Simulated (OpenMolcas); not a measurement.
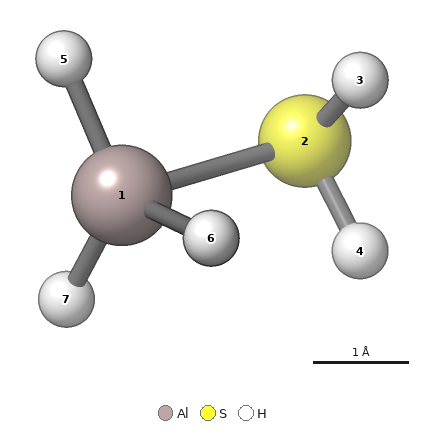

Figure 1. The input geometry (ball-and-stick view, seen at a tilt; atoms are numbered from 1 in the order of the input). Sticks mark near contacts. Bond lengths as drawn: Al–H 1.56 to 1.58 Å, Al–S 2.47 Å and H–S 1.33 Å.

AlH$_{5}$S: property calculation (part 1 of 2)

System: AlH$_{5}$S (Al(H2S)H3).
Method: M06-2X/cc-pVDZ, RKS, PCM solvent toluene (OpenMolcas 26.06).

The geometry comes from this level: GFN2-xTB.

The input
```
&GATEWAY
Coord
7
bohr
Al     0.24528645    -0.41946251    -1.91162805
S      0.28691712    -0.47609760     2.75694034
H      0.96867361     1.94666357     2.80677242
H     -2.16464348     0.09318240     2.78999165
H      3.17880280    -0.35373783    -2.24620406
H     -1.25882216     2.15288938    -1.97714486
H     -1.25621434    -2.94343741    -2.21870855
Basis=cc-pVDZ
Group=NoSym
RF-Input
PCM-Model
Solvent=toluene
End of RF-Input
&SEWARD
&SCF
KSDFT=M062X
Thresholds=1e-07 0.0001 0.0001 0.001
Iterations=73
Core
PrOrbitals=1 1
&LOCALISATION
Boys
```

Command:
```bash
export MOLCAS_MEM=800
pymolcas calc.inp > calc.log
```

Log
```
--- Start Module: gateway ---

                                              &GATEWAY

                       available to each process: 800 MB of memory, 1 thread

++    Symmetry information:
      ---------------------

                    Character Table for C1

                             E
                    a        1  x, y, xy, Rz, z, xz, Ry, yz, Rx, I
--

++    Basis set information:
      ----------------------

      Basis set label: AL.CC-PVDZ.........

      Electronic valence basis set:
      ------------------
      Associated Effective Charge  13.000000 au
      Associated Actual Charge     13.000000 au
      Nuclear Model: Point charge

      Shell  nPrim  nBasis  Cartesian Spherical Contaminant
         s      12       4        X
         p       8       3        X
         d       1       1                 X

      Basis set label: S.CC-PVDZ.........

      Electronic valence basis set:
      ------------------
      Associated Effective Charge  16.000000 au
      Associated Actual Charge     16.000000 au
      Nuclear Model: Point charge

      Shell  nPrim  nBasis  Cartesian Spherical Contaminant
         s      12       4        X
         p       8       3        X
         d       1       1                 X

      Basis set label: H.CC-PVDZ.........

      Electronic valence basis set:
      ------------------
      Associated Effective Charge   1.000000 au
      Associated Actual Charge      1.000000 au
      Nuclear Model: Point charge

      Shell  nPrim  nBasis  Cartesian Spherical Contaminant
         s       4       2        X
         p       1       1        X
--

++    Molecular structure info:
      -------------------------

                    ************************************************
                    **** Cartesian Coordinates / bohr, angstrom ****
                    ************************************************

     Center  Label                x              y              z                     x              y              z
        1      AL1              0.245286      -0.419463      -1.911628              0.129800      -0.221970      -1.011590
        2      S2               0.286917      -0.476098       2.756940              0.151830      -0.251940       1.458910
        3      H3               0.968674       1.946664       2.806772              0.512600       1.030130       1.485280
        4      H4              -2.164643       0.093182       2.789992             -1.145480       0.049310       1.476400
        5      H5               3.178803      -0.353738      -2.246204              1.682150      -0.187190      -1.188640
        6      H6              -1.258822       2.152889      -1.977145             -0.666140       1.139260      -1.046260
        7      H7              -1.256214      -2.943437      -2.218709             -0.664760      -1.557600      -1.174090

                    ***************************************
                    *    InterNuclear Distances / bohr    *
                    ***************************************

               1 AL1           2 S2            3 H3            4 H4            5 H5            6 H6
    1 AL1      0.000000
    2 S2       4.669097        0.000000
    3 H3       5.327771        2.517349        0.000000
    4 H4       5.308088        2.517006        3.640515        0.000000
    5 H5       2.953266        5.780089        5.975708        7.356319        0.000000
    6 H6       2.980542        5.631380        5.281111        5.271479        5.103733        0.000000
    7 H7       2.952838        5.764209        7.356539        5.927342        5.135823        5.102049

               7 H7
    7 H7       0.000000

                    *******************************************
                    *    InterNuclear Distances / angstrom    *
                    *******************************************

               1 AL1           2 S2            3 H3            4 H4            5 H5            6 H6
    1 AL1      0.000000
    2 S2       2.470780        0.000000
    3 H3       2.819335        1.332124        0.000000
    4 H4       2.808919        1.331942        1.926478        0.000000
    5 H5       1.562801        3.058691        3.162209        3.892796        0.000000
    6 H6       1.577235        2.979998        2.794643        2.789547        2.700779        0.000000
    7 H7       1.562575        3.050288        3.892913        3.136614        2.717760        2.699888

               7 H7
    7 H7       0.000000

                    **************************************
                    *    Valence Bond Angles / degree    *
                    **************************************
                          Atom centers                 Phi
                      5 H5       1 AL1      6 H6       118.66
                      5 H5       1 AL1      7 H7       120.82
                      6 H6       1 AL1      7 H7       118.61
                      3 H3       2 S2       4 H4        92.63
--

            Nuclear Potential Energy             85.54949082 au

--- Stop Module: gateway /rc=_RC_ALL_IS_WELL_ ---

--- Start Module: seward ---

                                              &SEWARD

                       available to each process: 800 MB of memory, 1 thread

               SEWARD will generate:
                  Multipole Moment integrals up to order  2
                  Kinetic Energy integrals
                  Nuclear Attraction integrals (point charge)
                  One-Electron Hamiltonian integrals
                  Velocity integrals
                  Reaction Field integrals (PCM)
                  Orbital angular momentum around (  0.2384  -0.4006   0.5581 )
                  Velocity quadrupole around (  0.2384  -0.4006   0.5581 )
                  Two-Electron Repulsion integrals

                   Integrals are discarded if absolute value <: 1.00E-14
                   Integral cutoff threshold is set to       <: 1.00E-16

            Nuclear Potential Energy             85.54949082 au

      Basis set specifications :
      Symmetry species         a
      Basis functions           61

--- Stop Module: seward /rc=_RC_ALL_IS_WELL_ ---

--- Start Module: scf ---

                                                &SCF

                       available to each process: 800 MB of memory, 1 thread

 ###############################################################################
 ###     Minimized-density-differences option turned off!                    ###
 ###############################################################################
++    Input section:
      --------------

      Header of the integral files:

      Cartesian coordinates in angstrom:
      -----------------------------------------------------
      No.  Label        X            Y            Z
      -----------------------------------------------------
       1   AL1        0.12980000  -0.22197000  -1.01159000
       2   S2         0.15183000  -0.25194000   1.45891000
       3   H3         0.51260000   1.03013000   1.48528000
       4   H4        -1.14548000   0.04931000   1.47640000
       5   H5         1.68215000  -0.18719000  -1.18864000
       6   H6        -0.66614000   1.13926000  -1.04626000
       7   H7        -0.66476000  -1.55760000  -1.17409000
      -----------------------------------------------------
      Nuclear repulsion energy =   85.54949082
--

++    Orbital specifications:
      -----------------------

      Symmetry species               1
                                     a
      Frozen orbitals                0
      Aufbau                        17
      Start temperature = 0.500
      End temperature   = 0.010
      Temperature Factor= 0.460
      Deleted orbitals               0
      Total number of orbitals      61
      Number of basis functions     61
--

      Molecular charge                           0.000

      Polarizable Continuum Model (PCM) activated
      Solvent: toluene
      Version: Dielectric
      Average area for surface element on the cavity boundary: 0.4000 angstrom^2
      Minimum radius for added spheres: 0.2000 angstrom
      Calculation type: equilibrium

      Numerical integration parameters
      --------------------------------
      Radial quadrature type:                         MHL
      Size of radial grid:                            75
      Lebedev angular grid:                           29
      Angular grid pruned with the crowding factor:  3.00E+00
                                 and fading factor:  6.00E+00
      Screening threshold for integral computation:   1.00E-11
      Radial quadrature accuracy:                     1.00E-25
      Maximum batch size:                             128
      AO values are stored on disk
      A smaller intermediate grid will be used the first few iterations.

      DFT functional specifications
      -----------------------------
      Using Libxc version: 6.2.2
      Please cite the following reference:
      S. Lehtola, C. Steigemann, M. J.T. Oliveira, and M. A.L. Marques.,  SoftwareX 7, 1–5 (2018) doi:10.1016/j.softx.2017.11.002

      * Minnesota M06-2X hybrid exchange functional
        - Y. Zhao and D. G. Truhlar.,  Theor. Chem. Acc. 120, 215 (2008) doi:10.1007/s00214-007-0310-x
      * Minnesota M06-2X correlation functional
        - Y. Zhao and D. G. Truhlar.,  Theor. Chem. Acc. 120, 215 (2008) doi:10.1007/s00214-007-0310-x

++    Optimization specifications:
      ----------------------------

      SCF Algorithm: Conventional
      D(i)-D(i-1) density differences are used
      Number of density matrices in core                 5
      Maximum number of NDDO SCF iterations             73
      Maximum number of HF SCF iterations               73
      Threshold for SCF energy change             1.00E-07
      Threshold for density matrix                1.00E-04
      Threshold for Fock matrix                   1.00E-04
      Threshold for linear dependence             1.00E-09
      Threshold at which DIIS is turned on        1.50E-01
      Maximum depth in the DIIS procedure                5
      Maximum depth in the BFGS Hessian update          30
      Threshold at which QNR/C2DIIS is turned on  7.50E-02
      Threshold for Norm(delta) (QNR/C2DIIS)      1.00E-03
      All orbitals punched on: SCFORB
--

      Starting vectors from core diagonalization

 Modify the NQ grid!

      Numerical integration parameters
      --------------------------------
      Radial quadrature type:                         MHL
      Size of radial grid:                            50
      Lebedev angular grid:                           23
      Angular grid pruned with the crowding factor:  1.00E+00
                                 and fading factor:  6.00E+00
      Screening threshold for integral computation:   1.00E-11
      Radial quadrature accuracy:                     1.00E-25
      Maximum batch size:                             128
      AO values are stored on disk

++ Convergence information
                                   M062X      iterations: Energy and convergence statistics

Iter     Tot. M062X      One-elec.       Two-elec.     Energy      Max Dij or  Max Fij      DNorm      TNorm      AccCon     Time
         Energy          Energy          Energy        Change      Delta Norm                                                in Sec.
   1  -626.115168182 -1001.050724489   353.200459668   0.00E+00    1.92E-01*   1.77E+00*    5.81E+01   1.09E+02   None         0.
   2  -629.347317005  -908.793737399   257.711323754  -3.23E+00*   2.65E-01*   6.52E-01*    6.42E+01   9.02E+01   EDIIS        0.
   3  -641.440144839  -954.601902092   291.426660614  -1.21E+01*   4.92E-01*   4.95E-01*    3.56E+01   9.90E+01   EDIIS        0.
   4  -640.774650757  -944.484333472   281.974586075   6.65E-01*   1.22E-01*   1.84E-01*    1.11E+01   9.60E+01   EDIIS        0.
   5  -643.519259929  -957.562270460   292.307913891  -2.74E+00*   2.41E-01*   7.98E-02*    5.25E+00   9.87E+01   EDIIS        0.
   6  -643.553355770  -953.034569877   287.746117467  -3.41E-02*   8.50E-02*   4.79E-02*    2.09E+00   9.79E+01   EDIIS        0.
   7  -643.567570292  -955.709692596   290.407025665  -1.42E-02*   5.61E-02*   2.10E-02*    9.37E-01   9.84E+01   EDIIS        0.
   8  -643.570303096  -954.375066636   289.069666900  -2.73E-03*   1.90E-02*   1.04E-02*    5.57E-01   9.81E+01   EDIIS        0.

       Fermi aufbau procedure completed!
      nOcc=   17

   9  -643.571447503  -955.046814715   289.740270572  -1.14E-03*   3.57E-04*   2.82E-03*    2.07E-01   9.83E+01   c2DIIS       0.
  10  -643.571637697  -954.863143587   289.556409250  -1.90E-04*   2.55E-04    5.53E-05     6.04E-03   9.82E+01   QNRc2DIIS    0.
  11  -643.571637752  -954.863005719   289.556271327  -5.53E-08    8.21E-05    3.02E-05     1.77E-03   9.82E+01   QNRc2DIIS    0.

      Reset the NQ grid!

      Numerical integration parameters
      --------------------------------
      Radial quadrature type:                         MHL
      Size of radial grid:                            75
      Lebedev angular grid:                           29
      Angular grid pruned with the crowding factor:  3.00E+00
                                 and fading factor:  6.00E+00
      Screening threshold for integral computation:   1.00E-11
      Radial quadrature accuracy:                     1.00E-25
      Maximum batch size:                             128
      AO values are stored on disk

  12  -643.570023240  -954.861454341   289.556334461   1.61E-03*   2.52E-03*   9.53E-04*    6.86E-04   9.82E+01   QNRc2DIIS    1.
  13  -643.570037818  -954.849872897   289.544738440  -1.46E-05*   5.72E-04    1.86E-04*    3.97E-02   9.82E+01   QNRc2DIIS    0.
  14  -643.570038209  -954.856977788   289.551842939  -3.92E-07*   1.45E-04    5.73E-05     7.15E-03   9.82E+01   QNRc2DIIS    0.
  15  -643.570038260  -954.854358216   289.549223316  -5.02E-08    2.59E-05    7.14E-06     1.75E-03   9.82E+01   QNRc2DIIS    0.

       Convergence after  15 Iterations
--

 *****************************************************************************************************************************
 *                                             SCF/KS-DFT Program, Final results                                             *
 *                                                       Final Results                                                       *
 *****************************************************************************************************************************

::    Total KS-DFT energy                            -643.5700382595
      One-electron energy                            -954.8543582156
      Two-electron energy                             289.5492233164
      Nuclear repulsion energy                         21.7350966396
      Kinetic energy (interpolated)                   642.2528273939
      Virial theorem                                    1.0020509226
      Total spin, S(S+1)                                0.0000000000
      Total spin, S                                     0.0000000000
      Max non-diagonal density matrix element           0.0000210394
      Max non-diagonal Fock matrix element              0.0000012885

      All orbitals with orbital energies smaller than  E(LUMO)+0.5 are printed

++    Molecular orbitals:
      -------------------

      Title: RKS-DFT orbitals

      Molecular orbitals for symmetry species 1: a
```

Run time: the OpenMolcas run behind this (7 atoms in its input) took 7.5 s of wall time on one thread of Arm Neoverse V2. The host was shared with other jobs.
